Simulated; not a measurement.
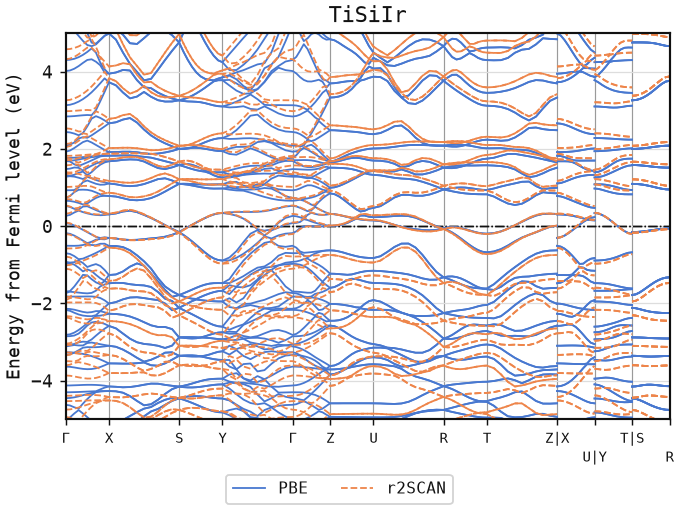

Band structures of TiSiIr, space group Pnma (No. 62), 12 atoms in the cell, by two methods on the same cell. Each is counted from its own Fermi level.

Q: What changes from one method to the other?

A: Both give a metal. The 12 bands that come within 1 eV of the Fermi level differ by 0.08 eV on average and by 0.20 eV at most (between Y and Γ).

Settings. PBE: DFT PBE, scalar-relativistic, plane waves, PAW, no spin polarisation, 6×10×6 k mesh, 420 eV cutoff, Gaussian smearing of 0.1 eV. r2SCAN: DFT r2SCAN, scalar-relativistic, plane waves, PAW, no spin polarisation, 6×10×6 k mesh, 500 eV cutoff.

Spin-orbit coupling is left out, which matters for Ir.

Wall times with 12 atoms in the input: PBE single point, 6.5 min; r2SCAN single point, 10 min. They ran on one thread of Arm Neoverse V1. This isn't a like-for-like benchmark. The hosts were shared, and the program was a development build.
